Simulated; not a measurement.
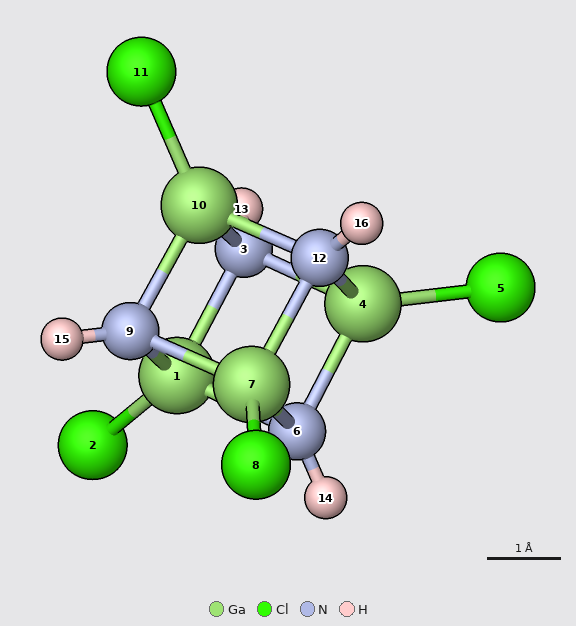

*The structure as given in the input (ball-and-stick view, seen at a tilt; atoms are numbered from 1 in the order of the input). Sticks mark near contacts.*

Bond lengths as drawn: Cl–Ga 2.05 Å, Ga–N 2.00 Å and H–N 1.02 Å.

# Geometry relaxation, with input and output: Ga4N4H4Cl4

The run: geometry relaxation of Ga4N4H4Cl4 ((ClGaNH)4 cubane). Method and program: RKS PBE-D4/def2-SVP.

The geometry: GFN2-xTB start. Figures and captions count atoms from 1; the log counts them from 0 in places.

Log:
```
Functional definition: PBE
  name "PBE"
  cite "Perdew, Burke & Ernzerhof, Phys. Rev. Lett. 77, 3865 (1996) doi:10.1103/PhysRevLett.77.3865"
  parent pbe
  parameter kappa = 0.804
  parameter beta = 0.06672455060314922
  exchange = pbe_x(kappa = kappa, mu = beta*pi^2/3)
  correlation = pbe_c(beta = beta)
these checks for a lower state are left out or cut short: stability, starts, cluster_reference, orbital_swaps, neighbouring_geometries, increment
3120 factors; their error is unknown
mean field evaluation 1: about -265499.7394 eV, gradient 1.4e2 eV
mean field evaluation 2: about -265346.1951 eV, gradient 2.7e2 eV
mean field evaluation 4: about -265532.8174 eV, gradient 3.0e1 eV
mean field evaluation 8: about -265534.6786 eV, gradient 3.9e-1 eV
mean field evaluation 16: about -265534.5082 eV, gradient 4.1e-4 eV
mean field -265534.50821561 eV, -9758.2131911697 hartree, gradient 2.3e-6 eV, S^2 0.000000; 0 other end points of the search recorded, 0 dependent functions left out
the calculation of the forces begins
reference -265534.50827193 eV, -9758.2131932393 hartree; 112, 112 occupied and 164, 164 virtual orbitals, 3120 factors
relax step   1: F+E_penalty+E_count = -265535.63642585 eV  Δ(F+E_penalty+E_count) = +0.000e0 eV  max|allowed force component| = 1.873e0 eV/Å  Δτ_max = 0.0000 Å  (19 SCF iters, accepted)
these checks for a lower state are left out or cut short: stability, starts, cluster_reference, orbital_swaps, neighbouring_geometries, increment
3120 factors; their error is unknown
mean field -265535.02267458 eV, -9758.2320971881 hartree, gradient 8.6e-7 eV, S^2 0.000000; 0 other end points of the search recorded, 0 dependent functions left out
the calculation of the forces begins
reference -265535.02273165 eV, -9758.2320992852 hartree; 112, 112 occupied and 164, 164 virtual orbitals, 3120 factors
relax step   2: F+E_penalty+E_count = -265536.10945547 eV  Δ(F+E_penalty+E_count) = -4.730e-1 eV  max|allowed force component| = 4.362e-1 eV/Å  Δτ_max = 0.1678 Å  (26 SCF iters, accepted)
these checks for a lower state are left out or cut short: stability, starts, cluster_reference, orbital_swaps, neighbouring_geometries, increment
3120 factors; their error is unknown
mean field evaluation 32: about -265535.2319 eV, gradient 1.1e1 eV
mean field -265535.07966147 eV, -9758.2341914177 hartree, gradient 9.8e-7 eV, S^2 0.000000; 0 other end points of the search recorded, 0 dependent functions left out
the calculation of the forces begins
reference -265535.07971812 eV, -9758.2341934996 hartree; 112, 112 occupied and 164, 164 virtual orbitals, 3120 factors
relax step   3: F+E_penalty+E_count = -265536.17383408 eV  Δ(F+E_penalty+E_count) = -6.438e-2 eV  max|allowed force component| = 9.594e-2 eV/Å  Δτ_max = 0.0315 Å  (20 SCF iters, accepted)
these checks for a lower state are left out or cut short: stability, starts, cluster_reference, orbital_swaps, neighbouring_geometries, increment
3120 factors; their error is unknown
mean field -265535.07875642 eV, -9758.2341581577 hartree, gradient 8.1e-7 eV, S^2 0.000000; 0 other end points of the search recorded, 0 dependent functions left out
the calculation of the forces begins
reference -265535.07881306 eV, -9758.2341602389 hartree; 112, 112 occupied and 164, 164 virtual orbitals, 3120 factors
relax step   4: F+E_penalty+E_count = -265536.17484300 eV  Δ(F+E_penalty+E_count) = -1.009e-3 eV  max|allowed force component| = 1.467e-2 eV/Å  Δτ_max = 0.0042 Å  (22 SCF iters, accepted)
```

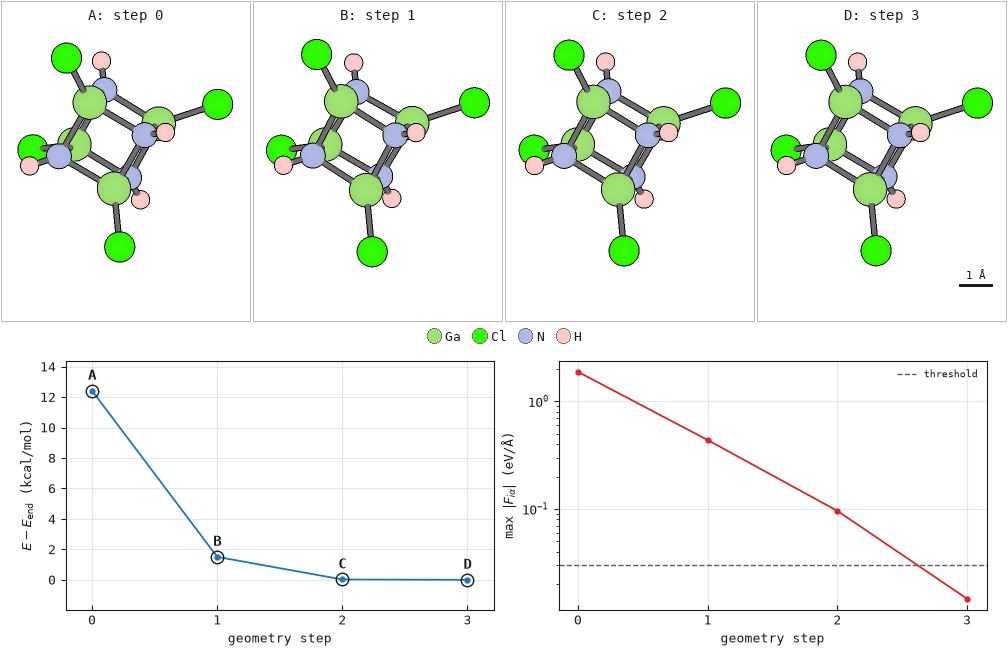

*Frames of the relaxation (ball-and-stick view, seen at a tilt) above the curves, on which the letters mark them (the first geometry is step 0 here and step 1 in the log).*

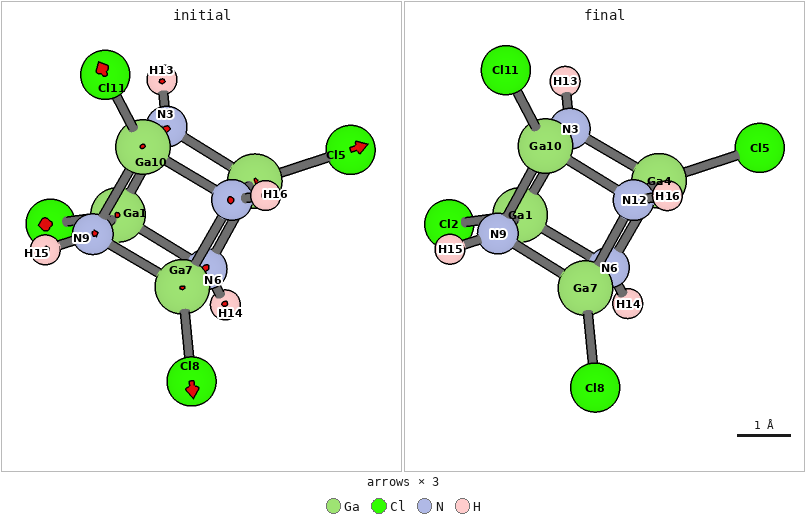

*Before (left) and after (right) the relaxation, at one scale (ball-and-stick view, seen at a tilt). The red arrows give the displacements, magnified 3 times.*

After 3 geometry steps the energy has fallen by 12.4 kcal/mol. The largest force component goes from 1.9 to 0.015 eV/Å. The largest moves after the best rigid fit, 0.13 Å, are those of Cl2, Cl5, Cl8 and Cl11. Largest moves by element: Cl 0.13 Å, N 0.04 Å, H 0.04 Å, Ga 0.03 Å. Distances before and after: Ga10–Cl11 2.052 → 2.156 Å, Ga10–N12 2.003 → 1.994 Å, N12–H16 1.018 → 1.026 Å. Among the angles that change: Ga4–N12–Ga7 88.9° → 91.3°, N6–Ga7–N9 91.1° → 88.7°. (Atoms are counted from 1 in the order of the input.)

```
Total energy: -265536.17489963 eV, -9758.2744406775 hartree
Atom 0 at    -1.153018     1.252211    -0.388423 Å, force     0.010963    -0.012162     0.002836 eV/Å
Atom 1 at    -2.577010     2.798669    -0.868550 Å, force    -0.001451     0.001578    -0.000383 eV/Å
Atom 2 at     0.789124     1.513787    -0.020349 Å, force     0.001877     0.002913    -0.000026 eV/Å
Atom 3 at     1.265388    -0.019426    -1.202864 Å, force    -0.011735    -0.000299     0.012487 eV/Å
Atom 4 at     2.828425    -0.043613    -2.688170 Å, force     0.001534     0.000017    -0.001561 eV/Å
Atom 5 at    -0.679169    -0.308430    -1.535671 Å, force    -0.001765    -0.000088    -0.002928 eV/Å
Atom 6 at    -0.807016    -1.548140     0.020813 Å, force     0.007881     0.014670    -0.000219 eV/Å
Atom 7 at    -1.803891    -3.460049     0.046507 Å, force    -0.000908    -0.001963     0.000030 eV/Å
Atom 8 at    -1.237347     0.019016     1.176086 Å, force    -0.002243    -0.000230     0.002994 eV/Å
Atom 9 at     0.694708     0.315319     1.570489 Å, force    -0.007358    -0.002339    -0.014669 eV/Å
Atom 10 at     1.552135     0.705201     3.510238 Å, force     0.001040     0.000263     0.001895 eV/Å
Atom 11 at     1.127475    -1.224441     0.379980 Å, force     0.002415    -0.002468    -0.000741 eV/Å
Atom 12 at     1.263304     2.423370    -0.032570 Å, force    -0.005794    -0.011018     0.000159 eV/Å
Atom 13 at    -1.087320    -0.493670    -2.458404 Å, force     0.004946     0.002165     0.011236 eV/Å
Atom 14 at    -1.980788     0.030353     1.882842 Å, force     0.008989     0.000019    -0.008634 eV/Å
Atom 15 at     1.805009    -1.960160     0.608026 Å, force    -0.008390     0.008945    -0.002477 eV/Å
Dipole moment:     0.000123    -0.000051    -0.000057 e Å
Checks for a lower state left out: stability, starts, cluster_reference, orbital_swaps, neighbouring_geometries, increment
```

Trajectory as extended XYZ (Å, eV, eV/Å), 4 frames, from step=1 to step=4:
```
16
Properties=species:S:1:pos:R:3:forces:R:3 step=1 energy=-265535.63643
Ga   -1.1352    1.2329   -0.3822    0.9420  -1.0250   0.3164
Cl   -2.4897    2.7044   -0.8396   -1.3731   1.4912  -0.4633
N     0.8093    1.5528   -0.0207   -0.6040  -1.1678   0.0142
Ga    1.2456   -0.0191   -1.1846   -1.0421   0.0147   0.9956
Cl    2.7328   -0.0422   -2.5975    1.5107  -0.0236  -1.4353
N    -0.6968   -0.3167   -1.5750    0.5232   0.2397   1.1794
Ga   -0.7947   -1.5244    0.0208    0.6708   1.2798  -0.0186
Cl   -1.7437   -3.3424    0.0452   -0.9689  -1.8578   0.0251
N    -1.2690    0.0195    1.2063    0.9526  -0.0161  -0.9029
Ga    0.6843    0.3102    1.5464   -0.5702  -0.2568  -1.2877
Cl    1.4989    0.6819    3.3923    0.8275   0.3769   1.8732
N     1.1565   -1.2560    0.3903   -0.8660   0.9433  -0.3024
H     1.2801    2.4553   -0.0332    0.1202   0.2321  -0.0026
H    -1.1015   -0.5001   -2.4910   -0.1041  -0.0473  -0.2329
H    -2.0067    0.0297    1.9076   -0.1900   0.0047   0.1809
H     1.8297   -1.9858    0.6147    0.1713  -0.1879   0.0609
16
Properties=species:S:1:pos:R:3:forces:R:3 step=2 energy=-265536.10946
Ga   -1.1711    1.2719   -0.3944    0.3209  -0.3493   0.1062
Cl   -2.6001    2.8239   -0.8766    0.0963  -0.1048   0.0327
N     0.7777    1.4921   -0.0200    0.1705   0.3210  -0.0052
Ga    1.2851   -0.0197   -1.2219   -0.3529   0.0045   0.3396
Cl    2.8540   -0.0440   -2.7125   -0.1071   0.0016   0.1017
N    -0.6695   -0.3041   -1.5136   -0.1449  -0.0643  -0.3276
Ga   -0.8197   -1.5724    0.0213    0.2239   0.4267  -0.0064
Cl   -1.8209   -3.4914    0.0471    0.0706   0.1346  -0.0018
N    -1.2195    0.0188    1.1592   -0.2636   0.0022   0.2528
Ga    0.7058    0.3202    1.5952   -0.1951  -0.0855  -0.4362
Cl    1.5656    0.7120    3.5422   -0.0580  -0.0268  -0.1324
N     1.1113   -1.2069    0.3749    0.2417  -0.2607   0.0730
H     1.2506    2.3988   -0.0323    0.0830   0.1603  -0.0018
H    -1.0762   -0.4885   -2.4335   -0.0722  -0.0331  -0.1616
H    -1.9605    0.0295    1.8638   -0.1312   0.0033   0.1245
H     1.7872   -1.9402    0.6010    0.1181  -0.1297   0.0426
16
Properties=species:S:1:pos:R:3:forces:R:3 step=3 energy=-265536.17383
Ga   -1.1545    1.2539   -0.3888    0.0382  -0.0422   0.0113
Cl   -2.5795    2.8015   -0.8696    0.0158  -0.0172   0.0055
N     0.7902    1.5161   -0.0203   -0.0477  -0.0957   0.0007
Ga    1.2670   -0.0194   -1.2046   -0.0422  -0.0002   0.0436
Cl    2.8313   -0.0437   -2.6909   -0.0179   0.0003   0.0169
N    -0.6802   -0.3090   -1.5379    0.0423   0.0205   0.0959
Ga   -0.8081   -1.5502    0.0209    0.0267   0.0495  -0.0010
Cl   -1.8062   -3.4635    0.0467    0.0125   0.0234  -0.0003
N    -1.2391    0.0191    1.1778    0.0774  -0.0024  -0.0717
Ga    0.6958    0.3156    1.5726   -0.0248  -0.0086  -0.0514
Cl    1.5533    0.7062    3.5140   -0.0093  -0.0046  -0.0221
N     1.1292   -1.2263    0.3808   -0.0696   0.0768  -0.0296
H     1.2641    2.4248   -0.0326    0.0129   0.0253  -0.0002
H    -1.0879   -0.4939   -2.4599   -0.0115  -0.0055  -0.0252
H    -1.9818    0.0300    1.8840   -0.0208   0.0012   0.0196
H     1.8064   -1.9613    0.6079    0.0180  -0.0205   0.0078
16
Properties=species:S:1:pos:R:3:forces:R:3 step=4 energy=-265536.17484
Ga   -1.1530    1.2522   -0.3884    0.0110  -0.0122   0.0028
Cl   -2.5770    2.7987   -0.8686   -0.0015   0.0016  -0.0004
N     0.7891    1.5138   -0.0203    0.0019   0.0029   0.0000
Ga    1.2654   -0.0194   -1.2029   -0.0117  -0.0003   0.0125
Cl    2.8284   -0.0436   -2.6882    0.0015   0.0000  -0.0016
N    -0.6792   -0.3084   -1.5357   -0.0018  -0.0001  -0.0029
Ga   -0.8070   -1.5481    0.0208    0.0079   0.0147  -0.0002
Cl   -1.8039   -3.4600    0.0465   -0.0009  -0.0020   0.0000
N    -1.2373    0.0190    1.1761   -0.0022  -0.0002   0.0030
Ga    0.6947    0.3153    1.5705   -0.0074  -0.0023  -0.0147
Cl    1.5521    0.7052    3.5102    0.0010   0.0003   0.0019
N     1.1275   -1.2244    0.3800    0.0024  -0.0025  -0.0007
H     1.2633    2.4234   -0.0326   -0.0058  -0.0110   0.0002
H    -1.0873   -0.4937   -2.4584    0.0049   0.0022   0.0112
H    -1.9808    0.0304    1.8828    0.0090   0.0000  -0.0086
H     1.8050   -1.9602    0.6080   -0.0084   0.0089  -0.0025
```

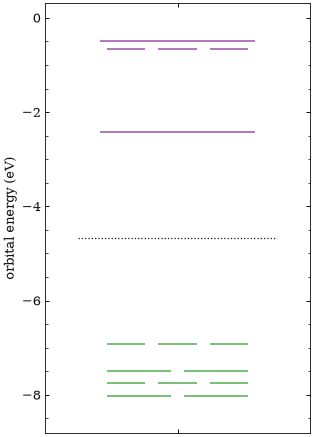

*Orbital energies near the frontier; the dotted line parts filled from empty levels, and levels within 0.02 eV of each other stand side by side.*

Highest filled −6.91 eV, lowest empty −2.43 eV, 4.48 eV apart.

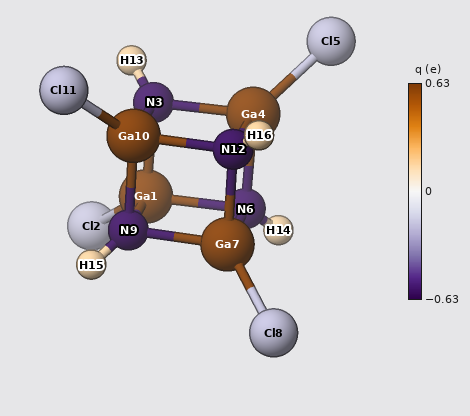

*Mulliken charges, as the colour of each atom (ball-and-stick view, seen at a tilt; atoms are numbered from 1 in the order of the input).*

By element: Ga +0.60, Cl −0.19, N −0.57 and H +0.16 e.

The run was set up as follows.

The input:
```yaml
crystal:
  periodic: [false, false, false]
  atoms:
    - {symbol: Ga, position_ang: [-1.135160, 1.232860, -0.382170]}
    - {symbol: Cl, position_ang: [-2.489740, 2.704360, -0.839590]}
    - {symbol: N, position_ang: [0.809280, 1.552830, -0.020700]}
    - {symbol: Ga, position_ang: [1.245650, -0.019070, -1.184560]}
    - {symbol: Cl, position_ang: [2.732800, -0.042180, -2.597500]}
    - {symbol: N, position_ang: [-0.696800, -0.316670, -1.575040]}
    - {symbol: Ga, position_ang: [-0.794670, -1.524360, 0.020760]}
    - {symbol: Cl, position_ang: [-1.743720, -3.342410, 0.045250]}
    - {symbol: N, position_ang: [-1.268990, 0.019480, 1.206290]}
    - {symbol: Ga, position_ang: [0.684320, 0.310240, 1.546400]}
    - {symbol: Cl, position_ang: [1.498850, 0.681930, 3.392290]}
    - {symbol: N, position_ang: [1.156500, -1.256020, 0.390330]}
    - {symbol: H, position_ang: [1.280080, 2.455270, -0.033170]}
    - {symbol: H, position_ang: [-1.101460, -0.500120, -2.490950]}
    - {symbol: H, position_ang: [-2.006670, 0.029680, 1.907630]}
    - {symbol: H, position_ang: [1.829740, -1.985820, 0.614710]}
basis:
  gaussian: {orbitals: def2-SVP}
hamiltonian: {xc: pbe, dispersion: d4}
scf: {lower_state_search: "off"}
output: {orbitals: {seedname: orbitals}}
relax: {f_tol: 0.03, max_steps: 70}
```

Run as:
```bash
dft run in.yaml --threads 2 --pin off --events-out ev --progress --plain --max-ram 32768MiB --backend cuda --devices 0, --max-vram 18GiB
```

Results in brief:

```tsv
quantity	value
outcome	converged
total energy	−265536.1749 eV
mean-field energy	−265535.0788 eV
dispersion energy	−1.0961 eV
HOMO	−6.91 eV
LUMO	−2.43 eV
largest force (length of the vector) at the end	0.017 eV/Å
dipole moment	0.00 D
hardware	2 CPU threads and a GPU, shared host
wall time	11 s (CPU time 11 s)
peak memory	0.94 GiB
```

Hardware used: one NVIDIA H100 GPU, with 2 threads of AMD EPYC 7R13. The machine and GPU were shared, and the program was a development build.
